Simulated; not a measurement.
# H2Cl (doublet): PBE, r2SCAN, PBE0, B3LYP over a scan of the distance Cl1–H2 along a hydrogen transfer, cc-pVDZ, part 2 of 3

Gaussian basis; cc-pVDZ, all electrons in the functionals.

## (17) r2SCAN, 1.486 Å

in.yaml reads:

```yaml
crystal:
  periodic: [false, false, false]
  atoms:
    - {symbol: Cl, position_ang: [0.000000, 0.000000, -1.266667]}
    - {symbol: H, position_ang: [0.000000, 0.000000, 0.219333]}
    - {symbol: H, position_ang: [0.000000, 0.000000, 1.047333]}
basis:
  gaussian: {orbitals: cc-pVDZ}
magnetization: {spin_polarized: true, initial_magnetization: 1}
hamiltonian: {xc: {name: r2SCAN}}
```

Started as:

```sh
$ dft run in.yaml --threads 1 --pin off --events-out ev --progress --plain --max-ram 3968MiB --backend cpu
```

The program printed (excerpt; [...] marks lines left out):

```text
Functional definition: r2SCAN
  name "r2SCAN"
  cite "Furness, Kaplan, Ning, Perdew & Sun, J. Phys. Chem. Lett. 11, 8208 (2020) doi:10.1021/acs.jpclett.0c02405"
  cite "Furness, Kaplan, Ning, Perdew & Sun, J. Phys. Chem. Lett. 11, 9248 (2020) doi:10.1021/acs.jpclett.0c03077"
  parent r2scan
[...]
280 factors; integrals over basis functions are off by at most 1.1e-3 eV
[...]
mean field -12551.90965225 eV, -461.2741717303 hartree, gradient 9.0e-6 eV, S^2 0.756810; 0 other end points of the search recorded, 0 dependent functions left out
reference -12551.90965825 eV, -461.2741719508 hartree; 10, 9 occupied and 18, 19 virtual orbitals, 280 factors
Total energy: -12551.90965825 eV, -461.2741719508 hartree
```

Wall time 0.76 s (1 thread of AMD EPYC 7R13, shared host).

From the report: ⟨S²⟩ of the determinant 0.757 (pure doublet: 0.75).

From 1.279 Å: -0.137 eV.

## (18) r2SCAN, 1.528 Å

in.yaml reads:

```yaml
crystal:
  periodic: [false, false, false]
  atoms:
    - {symbol: Cl, position_ang: [0.000000, 0.000000, -1.280667]}
    - {symbol: H, position_ang: [0.000000, 0.000000, 0.247333]}
    - {symbol: H, position_ang: [0.000000, 0.000000, 1.033333]}
basis:
  gaussian: {orbitals: cc-pVDZ}
magnetization: {spin_polarized: true, initial_magnetization: 1}
hamiltonian: {xc: {name: r2SCAN}}
output: {forces: true}
```

Launched as before.

The program printed:

```text
Functional definition: r2SCAN
  name "r2SCAN"
  cite "Furness, Kaplan, Ning, Perdew & Sun, J. Phys. Chem. Lett. 11, 8208 (2020) doi:10.1021/acs.jpclett.0c02405"
  cite "Furness, Kaplan, Ning, Perdew & Sun, J. Phys. Chem. Lett. 11, 9248 (2020) doi:10.1021/acs.jpclett.0c03077"
  parent r2scan
  parameter k0 = 0.174
  parameter k1 = 0.065
  parameter a1 = 4.9479
  exchange = r2scan_x(k0 = k0, k1 = k1, a1 = a1)
  correlation = r2scan_c
280 factors; integrals over basis functions are off by at most 1.1e-3 eV
mean field evaluation 1: about -12551.6752 eV, gradient 4.7e0 eV
mean field evaluation 2: about -12551.8257 eV, gradient 2.7e0 eV
mean field evaluation 4: about -12551.8757 eV, gradient 3.7e-1 eV
mean field evaluation 8: about -12551.8773 eV, gradient 2.3e-3 eV
mean field -12551.87728344 eV, -461.2729821984 hartree, gradient 8.5e-6 eV, S^2 0.756506; 0 other end points of the search recorded, 0 dependent functions left out
the calculation of the forces begins
reference -12551.87728938 eV, -461.2729824167 hartree; 10, 9 occupied and 18, 19 virtual orbitals, 280 factors
Total energy: -12551.87728938 eV, -461.2729824167 hartree
Atom 0 at     0.000000     0.000000    -1.280667 Å, force    -0.000000    -0.000000    -1.029691 eV/Å
Atom 1 at     0.000000     0.000000     0.247333 Å, force     0.000000     0.000000    -1.113569 eV/Å
Atom 2 at     0.000000     0.000000     1.033333 Å, force    -0.000000    -0.000000     2.143260 eV/Å
Dipole moment:    -0.000000    -0.000000     0.301158 e Å
```

Run time: 0.82 s. Hardware: 1 thread of AMD EPYC 7R13, shared host.

From the report: ⟨S²⟩ of the determinant 0.757 (pure doublet: 0.75).

From 1.279 Å: -0.105 eV.

## (19) r2SCAN, 1.569 Å

in.yaml reads:

```yaml
crystal:
  periodic: [false, false, false]
  atoms:
    - {symbol: Cl, position_ang: [0.000000, 0.000000, -1.294333]}
    - {symbol: H, position_ang: [0.000000, 0.000000, 0.274667]}
    - {symbol: H, position_ang: [0.000000, 0.000000, 1.019667]}
basis:
  gaussian: {orbitals: cc-pVDZ}
magnetization: {spin_polarized: true, initial_magnetization: 1}
hamiltonian: {xc: {name: r2SCAN}}
```

The command is unchanged.

The program printed (excerpt; [...] marks lines left out):

```text
Functional definition: r2SCAN
  name "r2SCAN"
  cite "Furness, Kaplan, Ning, Perdew & Sun, J. Phys. Chem. Lett. 11, 8208 (2020) doi:10.1021/acs.jpclett.0c02405"
  cite "Furness, Kaplan, Ning, Perdew & Sun, J. Phys. Chem. Lett. 11, 9248 (2020) doi:10.1021/acs.jpclett.0c03077"
  parent r2scan
[...]
280 factors; integrals over basis functions are off by at most 1.2e-3 eV
[...]
mean field -12551.81342785 eV, -461.2706355486 hartree, gradient 8.3e-6 eV, S^2 0.756019; 1 other end points of the search recorded, 0 dependent functions left out
reference -12551.81343376 eV, -461.2706357661 hartree; 10, 9 occupied and 18, 19 virtual orbitals, 280 factors
Total energy: -12551.81343376 eV, -461.2706357661 hartree
```

Run time: 0.76 s. Hardware: 1 thread of AMD EPYC 7R13, shared host.

From the report: ⟨S²⟩ of the determinant 0.756 (pure doublet: 0.75).

From 1.279 Å: -0.041 eV.

## (20) PBE0, 1.189 Å

in.yaml reads:

```yaml
crystal:
  periodic: [false, false, false]
  atoms:
    - {symbol: Cl, position_ang: [0.000000, 0.000000, -1.167667]}
    - {symbol: H, position_ang: [0.000000, 0.000000, 0.021333]}
    - {symbol: H, position_ang: [0.000000, 0.000000, 1.146333]}
basis:
  gaussian: {orbitals: cc-pVDZ}
magnetization: {spin_polarized: true, initial_magnetization: 1}
hamiltonian: {xc: {name: PBE0}}
output: {forces: true, orbitals: {seedname: orbitals}}
```

Same command.

The program printed:

```text
Functional definition: PBE0
  name "PBE0"
  cite "Adamo & Barone, J. Chem. Phys. 110, 6158 (1999) doi:10.1063/1.478522"
  cite "Perdew, Burke & Ernzerhof, Phys. Rev. Lett. 77, 3865 (1996) doi:10.1103/PhysRevLett.77.3865"
  parent pbe
  parameter a = 0.25
  parameter kappa = 0.804
  parameter beta = 0.06672455060314922
  exchange = (1 - a)*pbe_x(kappa = kappa, mu = beta*pi^2/3) + a*exact_x
  correlation = pbe_c(beta = beta)
282 factors; integrals over basis functions are off by at most 9.8e-4 eV
mean field evaluation 1: about -12547.6887 eV, gradient 6.3e0 eV
mean field evaluation 2: about -12547.9078 eV, gradient 4.2e0 eV
mean field evaluation 4: about -12548.0082 eV, gradient 7.2e-1 eV
mean field evaluation 8: about -12548.0735 eV, gradient 7.7e-2 eV
mean field evaluation 16: about -12548.0736 eV, gradient 5.2e-5 eV
mean field -12548.07357742 eV, -461.1331985803 hartree, gradient 5.2e-5 eV, S^2 0.752664; 0 other end points of the search recorded, 0 dependent functions left out
the calculation of the forces begins
reference -12548.07359427 eV, -461.1331991997 hartree; 10, 9 occupied and 18, 19 virtual orbitals, 282 factors
Total energy: -12548.07359427 eV, -461.1331991997 hartree
Atom 0 at     0.000000     0.000000    -1.167667 Å, force    -0.000000     0.000000    -6.426545 eV/Å
Atom 1 at     0.000000     0.000000     0.021333 Å, force     0.000000     0.000000     5.206557 eV/Å
Atom 2 at     0.000000     0.000000     1.146333 Å, force    -0.000000    -0.000000     1.219988 eV/Å
Dipole moment:     0.000000    -0.000000     0.280775 e Å
```

It took 0.54 s on 1 thread of AMD EPYC 7R13, shared host.

From the report: ⟨S²⟩ of the determinant 0.753 (pure doublet: 0.75).

## (21) PBE0, 1.279 Å

in.yaml reads:

```yaml
crystal:
  periodic: [false, false, false]
  atoms:
    - {symbol: Cl, position_ang: [0.000000, 0.000000, -1.197600]}
    - {symbol: H, position_ang: [0.000000, 0.000000, 0.081200]}
    - {symbol: H, position_ang: [0.000000, 0.000000, 1.116400]}
basis:
  gaussian: {orbitals: cc-pVDZ}
magnetization: {spin_polarized: true, initial_magnetization: 1}
hamiltonian: {xc: {name: PBE0}}
output: {orbitals: {seedname: orbitals}}
```

Same command.

The program printed (excerpt; [...] marks lines left out):

```text
Functional definition: PBE0
  name "PBE0"
  cite "Adamo & Barone, J. Chem. Phys. 110, 6158 (1999) doi:10.1063/1.478522"
  cite "Perdew, Burke & Ernzerhof, Phys. Rev. Lett. 77, 3865 (1996) doi:10.1103/PhysRevLett.77.3865"
  parent pbe
[...]
282 factors; integrals over basis functions are off by at most 1.1e-3 eV
[...]
mean field -12548.38730478 eV, -461.1447278483 hartree, gradient 8.1e-5 eV, S^2 0.754720; 0 other end points of the search recorded, 0 dependent functions left out
reference -12548.38732098 eV, -461.1447284436 hartree; 10, 9 occupied and 18, 19 virtual orbitals, 282 factors
Total energy: -12548.38732098 eV, -461.1447284436 hartree
```

Wall time 0.46 s (1 thread of AMD EPYC 7R13, shared host).

From the report: ⟨S²⟩ of the determinant 0.755 (pure doublet: 0.75).

## (22) PBE0, 1.320 Å

in.yaml reads:

```yaml
crystal:
  periodic: [false, false, false]
  atoms:
    - {symbol: Cl, position_ang: [0.000000, 0.000000, -1.211333]}
    - {symbol: H, position_ang: [0.000000, 0.000000, 0.108667]}
    - {symbol: H, position_ang: [0.000000, 0.000000, 1.102667]}
basis:
  gaussian: {orbitals: cc-pVDZ}
magnetization: {spin_polarized: true, initial_magnetization: 1}
hamiltonian: {xc: {name: PBE0}}
output: {forces: true, orbitals: {seedname: orbitals}}
```

Same command.

The program printed:

```text
Functional definition: PBE0
  name "PBE0"
  cite "Adamo & Barone, J. Chem. Phys. 110, 6158 (1999) doi:10.1063/1.478522"
  cite "Perdew, Burke & Ernzerhof, Phys. Rev. Lett. 77, 3865 (1996) doi:10.1103/PhysRevLett.77.3865"
  parent pbe
  parameter a = 0.25
  parameter kappa = 0.804
  parameter beta = 0.06672455060314922
  exchange = (1 - a)*pbe_x(kappa = kappa, mu = beta*pi^2/3) + a*exact_x
  correlation = pbe_c(beta = beta)
282 factors; integrals over basis functions are off by at most 1.2e-3 eV
mean field evaluation 1: about -12548.1537 eV, gradient 5.5e0 eV
mean field evaluation 2: about -12548.3046 eV, gradient 4.0e0 eV
mean field evaluation 4: about -12548.3993 eV, gradient 8.2e-1 eV
mean field evaluation 8: about -12548.4583 eV, gradient 9.5e-2 eV
mean field evaluation 16: about -12548.4584 eV, gradient 1.8e-5 eV
mean field -12548.45841424 eV, -461.1473410727 hartree, gradient 1.8e-5 eV, S^2 0.755802; 0 other end points of the search recorded, 0 dependent functions left out
the calculation of the forces begins
reference -12548.45843007 eV, -461.1473416544 hartree; 10, 9 occupied and 18, 19 virtual orbitals, 282 factors
Total energy: -12548.45843007 eV, -461.1473416544 hartree
Atom 0 at     0.000000     0.000000    -1.211333 Å, force    -0.000000     0.000000    -2.303087 eV/Å
Atom 1 at     0.000000     0.000000     0.108667 Å, force     0.000000    -0.000000     1.361052 eV/Å
Atom 2 at     0.000000     0.000000     1.102667 Å, force    -0.000000     0.000000     0.942035 eV/Å
Dipole moment:    -0.000000    -0.000000     0.312646 e Å
```

It took 0.55 s on 1 thread of AMD EPYC 7R13, shared host.

From the report: ⟨S²⟩ of the determinant 0.756 (pure doublet: 0.75).

From 1.279 Å: -0.071 eV.

## (23) PBE0, 1.362 Å

in.yaml reads:

```yaml
crystal:
  periodic: [false, false, false]
  atoms:
    - {symbol: Cl, position_ang: [0.000000, 0.000000, -1.225333]}
    - {symbol: H, position_ang: [0.000000, 0.000000, 0.136667]}
    - {symbol: H, position_ang: [0.000000, 0.000000, 1.088667]}
basis:
  gaussian: {orbitals: cc-pVDZ}
magnetization: {spin_polarized: true, initial_magnetization: 1}
hamiltonian: {xc: {name: PBE0}}
output: {orbitals: {seedname: orbitals}}
```

The command is unchanged.

The program printed (excerpt; [...] marks lines left out):

```text
Functional definition: PBE0
  name "PBE0"
  cite "Adamo & Barone, J. Chem. Phys. 110, 6158 (1999) doi:10.1063/1.478522"
  cite "Perdew, Burke & Ernzerhof, Phys. Rev. Lett. 77, 3865 (1996) doi:10.1103/PhysRevLett.77.3865"
  parent pbe
[...]
280 factors; integrals over basis functions are off by at most 1.4e-3 eV
[...]
mean field -12548.50369044 eV, -461.1490049425 hartree, gradient 1.1e-5 eV, S^2 0.756798; 0 other end points of the search recorded, 0 dependent functions left out
reference -12548.50370587 eV, -461.1490055093 hartree; 10, 9 occupied and 18, 19 virtual orbitals, 280 factors
Total energy: -12548.50370587 eV, -461.1490055093 hartree
```

Run time: 0.46 s. Hardware: 1 thread of AMD EPYC 7R13, shared host.

From the report: ⟨S²⟩ of the determinant 0.757 (pure doublet: 0.75).

From 1.279 Å: -0.116 eV.

## (24) PBE0, 1.403 Å

in.yaml reads:

```yaml
crystal:
  periodic: [false, false, false]
  atoms:
    - {symbol: Cl, position_ang: [0.000000, 0.000000, -1.239000]}
    - {symbol: H, position_ang: [0.000000, 0.000000, 0.164000]}
    - {symbol: H, position_ang: [0.000000, 0.000000, 1.075000]}
basis:
  gaussian: {orbitals: cc-pVDZ}
magnetization: {spin_polarized: true, initial_magnetization: 1}
hamiltonian: {xc: {name: PBE0}}
output: {orbitals: {seedname: orbitals}}
```

Launched as before.

The program printed (excerpt; [...] marks lines left out):

```text
Functional definition: PBE0
  name "PBE0"
  cite "Adamo & Barone, J. Chem. Phys. 110, 6158 (1999) doi:10.1063/1.478522"
  cite "Perdew, Burke & Ernzerhof, Phys. Rev. Lett. 77, 3865 (1996) doi:10.1103/PhysRevLett.77.3865"
  parent pbe
[...]
280 factors; integrals over basis functions are off by at most 1.5e-3 eV
[...]
mean field -12548.52993406 eV, -461.1499693777 hartree, gradient 1.1e-5 eV, S^2 0.757480; 0 other end points of the search recorded, 0 dependent functions left out
reference -12548.52994908 eV, -461.1499699297 hartree; 10, 9 occupied and 18, 19 virtual orbitals, 280 factors
Total energy: -12548.52994908 eV, -461.1499699297 hartree
```

Run time: 0.43 s. Hardware: 1 thread of AMD EPYC 7R13, shared host.

From the report: ⟨S²⟩ of the determinant 0.757 (pure doublet: 0.75).

From 1.279 Å: -0.143 eV.

## (25) PBE0, 1.445 Å

in.yaml reads:

```yaml
crystal:
  periodic: [false, false, false]
  atoms:
    - {symbol: Cl, position_ang: [0.000000, 0.000000, -1.253000]}
    - {symbol: H, position_ang: [0.000000, 0.000000, 0.192000]}
    - {symbol: H, position_ang: [0.000000, 0.000000, 1.061000]}
basis:
  gaussian: {orbitals: cc-pVDZ}
magnetization: {spin_polarized: true, initial_magnetization: 1}
hamiltonian: {xc: {name: PBE0}}
output: {orbitals: {seedname: orbitals}}
```

Same command.

The program printed (excerpt; [...] marks lines left out):

```text
Functional definition: PBE0
  name "PBE0"
  cite "Adamo & Barone, J. Chem. Phys. 110, 6158 (1999) doi:10.1063/1.478522"
  cite "Perdew, Burke & Ernzerhof, Phys. Rev. Lett. 77, 3865 (1996) doi:10.1103/PhysRevLett.77.3865"
  parent pbe
[...]
280 factors; integrals over basis functions are off by at most 1.3e-3 eV
[...]
mean field -12548.54238952 eV, -461.1504271072 hartree, gradient 1.2e-5 eV, S^2 0.757737; 0 other end points of the search recorded, 0 dependent functions left out
reference -12548.54240415 eV, -461.1504276451 hartree; 10, 9 occupied and 18, 19 virtual orbitals, 280 factors
Total energy: -12548.54240415 eV, -461.1504276451 hartree
```

Run time: 0.43 s. Hardware: 1 thread of AMD EPYC 7R13, shared host.

From the report: ⟨S²⟩ of the determinant 0.758 (pure doublet: 0.75).

From 1.279 Å: -0.155 eV.

## (26) PBE0, 1.486 Å

in.yaml reads:

```yaml
crystal:
  periodic: [false, false, false]
  atoms:
    - {symbol: Cl, position_ang: [0.000000, 0.000000, -1.266667]}
    - {symbol: H, position_ang: [0.000000, 0.000000, 0.219333]}
    - {symbol: H, position_ang: [0.000000, 0.000000, 1.047333]}
basis:
  gaussian: {orbitals: cc-pVDZ}
magnetization: {spin_polarized: true, initial_magnetization: 1}
hamiltonian: {xc: {name: PBE0}}
output: {orbitals: {seedname: orbitals}}
```

Same command.

The program printed (excerpt; [...] marks lines left out):

```text
Functional definition: PBE0
  name "PBE0"
  cite "Adamo & Barone, J. Chem. Phys. 110, 6158 (1999) doi:10.1063/1.478522"
  cite "Perdew, Burke & Ernzerhof, Phys. Rev. Lett. 77, 3865 (1996) doi:10.1103/PhysRevLett.77.3865"
  parent pbe
[...]
280 factors; integrals over basis functions are off by at most 1.1e-3 eV
[...]
mean field -12548.53924776 eV, -461.1503116499 hartree, gradient 1.3e-5 eV, S^2 0.757526; 0 other end points of the search recorded, 0 dependent functions left out
reference -12548.53926209 eV, -461.1503121764 hartree; 10, 9 occupied and 18, 19 virtual orbitals, 280 factors
Total energy: -12548.53926209 eV, -461.1503121764 hartree
```

Run time: 0.43 s. Hardware: 1 thread of AMD EPYC 7R13, shared host.

From the report: ⟨S²⟩ of the determinant 0.758 (pure doublet: 0.75).

From 1.279 Å: -0.152 eV.

## (27) PBE0, 1.528 Å

in.yaml reads:

```yaml
crystal:
  periodic: [false, false, false]
  atoms:
    - {symbol: Cl, position_ang: [0.000000, 0.000000, -1.280667]}
    - {symbol: H, position_ang: [0.000000, 0.000000, 0.247333]}
    - {symbol: H, position_ang: [0.000000, 0.000000, 1.033333]}
basis:
  gaussian: {orbitals: cc-pVDZ}
magnetization: {spin_polarized: true, initial_magnetization: 1}
hamiltonian: {xc: {name: PBE0}}
output: {forces: true, orbitals: {seedname: orbitals}}
```

Launched as before.

The program printed:

```text
Functional definition: PBE0
  name "PBE0"
  cite "Adamo & Barone, J. Chem. Phys. 110, 6158 (1999) doi:10.1063/1.478522"
  cite "Perdew, Burke & Ernzerhof, Phys. Rev. Lett. 77, 3865 (1996) doi:10.1103/PhysRevLett.77.3865"
  parent pbe
  parameter a = 0.25
  parameter kappa = 0.804
  parameter beta = 0.06672455060314922
  exchange = (1 - a)*pbe_x(kappa = kappa, mu = beta*pi^2/3) + a*exact_x
  correlation = pbe_c(beta = beta)
280 factors; integrals over basis functions are off by at most 1.1e-3 eV
mean field evaluation 1: about -12548.3348 eV, gradient 4.0e0 eV
mean field evaluation 2: about -12548.4277 eV, gradient 2.1e0 eV
mean field evaluation 4: about -12548.4522 eV, gradient 6.8e-1 eV
mean field evaluation 8: about -12548.5137 eV, gradient 2.3e-2 eV
mean field evaluation 16: about -12548.5138 eV, gradient 2.3e-5 eV
mean field -12548.51375154 eV, -461.1493746810 hartree, gradient 2.3e-5 eV, S^2 0.756932; 1 other end points of the search recorded, 0 dependent functions left out
the calculation of the forces begins
reference -12548.51376565 eV, -461.1493751995 hartree; 10, 9 occupied and 18, 19 virtual orbitals, 280 factors
Total energy: -12548.51376565 eV, -461.1493751995 hartree
Atom 0 at     0.000000     0.000000    -1.280667 Å, force     0.000000     0.000000    -1.075104 eV/Å
Atom 1 at     0.000000     0.000000     0.247333 Å, force     0.000000     0.000000    -0.960207 eV/Å
Atom 2 at     0.000000     0.000000     1.033333 Å, force    -0.000000     0.000000     2.035311 eV/Å
Dipole moment:    -0.000000    -0.000000     0.284423 e Å
```

Wall time 0.55 s (1 thread of AMD EPYC 7R13, shared host).

From the report: ⟨S²⟩ of the determinant 0.757 (pure doublet: 0.75).

From 1.279 Å: -0.126 eV.

## (28) PBE0, 1.569 Å

in.yaml reads:

```yaml
crystal:
  periodic: [false, false, false]
  atoms:
    - {symbol: Cl, position_ang: [0.000000, 0.000000, -1.294333]}
    - {symbol: H, position_ang: [0.000000, 0.000000, 0.274667]}
    - {symbol: H, position_ang: [0.000000, 0.000000, 1.019667]}
basis:
  gaussian: {orbitals: cc-pVDZ}
magnetization: {spin_polarized: true, initial_magnetization: 1}
hamiltonian: {xc: {name: PBE0}}
output: {orbitals: {seedname: orbitals}}
```

Launched as before.

The program printed (excerpt; [...] marks lines left out):

```text
Functional definition: PBE0
  name "PBE0"
  cite "Adamo & Barone, J. Chem. Phys. 110, 6158 (1999) doi:10.1063/1.478522"
  cite "Perdew, Burke & Ernzerhof, Phys. Rev. Lett. 77, 3865 (1996) doi:10.1103/PhysRevLett.77.3865"
  parent pbe
[...]
280 factors; integrals over basis functions are off by at most 1.2e-3 eV
[...]
mean field -12548.45560608 eV, -461.1472378749 hartree, gradient 2.0e-5 eV, S^2 0.756144; 1 other end points of the search recorded, 0 dependent functions left out
reference -12548.45562009 eV, -461.1472383895 hartree; 10, 9 occupied and 18, 19 virtual orbitals, 280 factors
Total energy: -12548.45562009 eV, -461.1472383895 hartree
```

Run time: 0.46 s. Hardware: 1 thread of AMD EPYC 7R13, shared host.

From the report: ⟨S²⟩ of the determinant 0.756 (pure doublet: 0.75).

From 1.279 Å: -0.068 eV.

Orbitals, density, ELF and potential are computed afterwards from the orbital file.

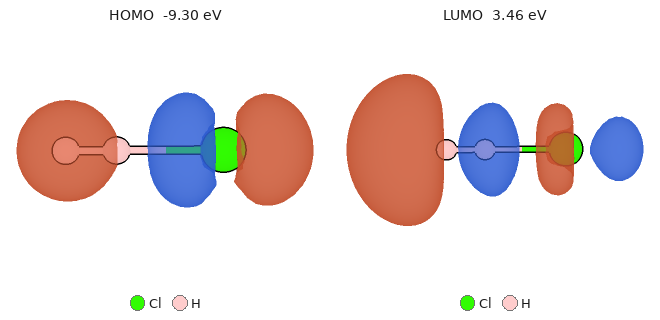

PBE0/cc-pVDZ orbitals (alpha spin) near the gap, drawn at the value that encloses 70 % of each; the two colours are the two signs.

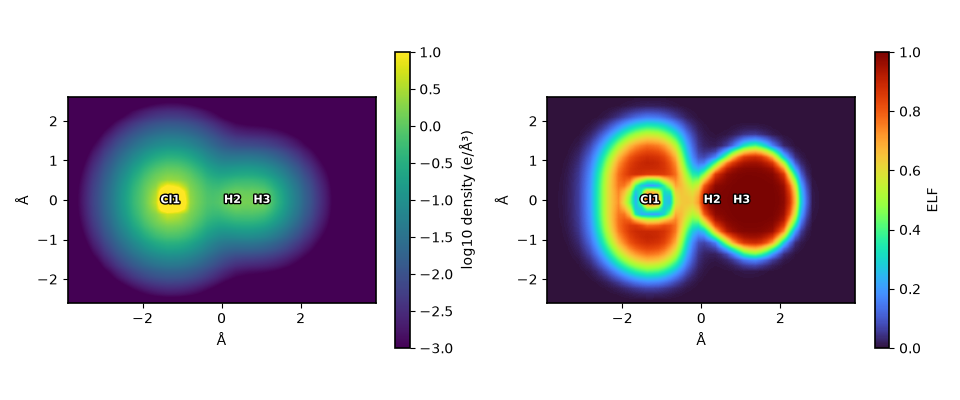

Density (left) and ELF (right) in a plane through or near 3 of the atoms.

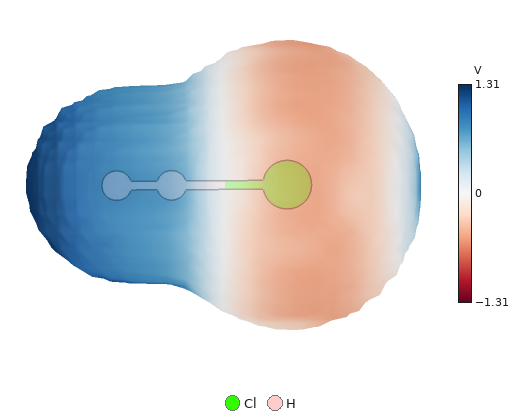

The potential that a unit positive charge feels on the 0.002 e/bohr³ surface, from -0.53 V near Cl1 to 1.31 V near H3.

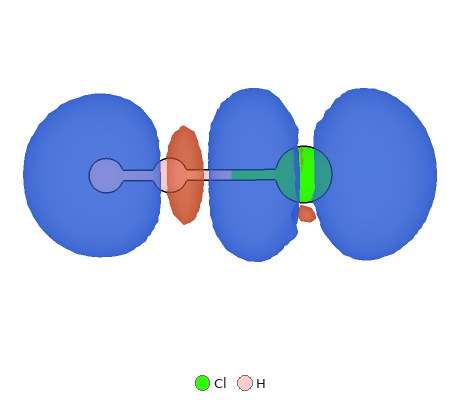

Spin density at ±0.02 e/Å³ (alpha excess blue, beta excess red).

## (29) B3LYP, 1.189 Å

in.yaml reads:

```yaml
crystal:
  periodic: [false, false, false]
  atoms:
    - {symbol: Cl, position_ang: [0.000000, 0.000000, -1.167667]}
    - {symbol: H, position_ang: [0.000000, 0.000000, 0.021333]}
    - {symbol: H, position_ang: [0.000000, 0.000000, 1.146333]}
basis:
  gaussian: {orbitals: cc-pVDZ}
magnetization: {spin_polarized: true, initial_magnetization: 1}
hamiltonian: {xc: {name: B3LYP}}
```

Launched as before.

The program printed (excerpt; [...] marks lines left out):

```text
Functional definition: B3LYP
  name "B3LYP"
  cite "Stephens, Devlin, Chabalowski & Frisch, J. Phys. Chem. 98, 11623 (1994) doi:10.1021/j100096a001"
  cite "Becke, Phys. Rev. A 38, 3098 (1988) doi:10.1103/PhysRevA.38.3098"
  cite "Lee, Yang & Parr, Phys. Rev. B 37, 785 (1988) doi:10.1103/PhysRevB.37.785"
  cite "Vosko, Wilk & Nusair, Can. J. Phys. 58, 1200 (1980) doi:10.1139/p80-159"
[...]
282 factors; integrals over basis functions are off by at most 9.8e-4 eV
[...]
mean field -12552.71657473 eV, -461.3038255846 hartree, gradient 3.3e-5 eV, S^2 0.752428; 0 other end points of the search recorded, 0 dependent functions left out
reference -12552.71673660 eV, -461.3038315330 hartree; 10, 9 occupied and 18, 19 virtual orbitals, 282 factors
Total energy: -12552.71673660 eV, -461.3038315330 hartree
```

Run time: 0.45 s. Hardware: 1 thread of AMD EPYC 7R13, shared host.

From the report: ⟨S²⟩ of the determinant 0.752 (pure doublet: 0.75).

[end of part 2 of 3]
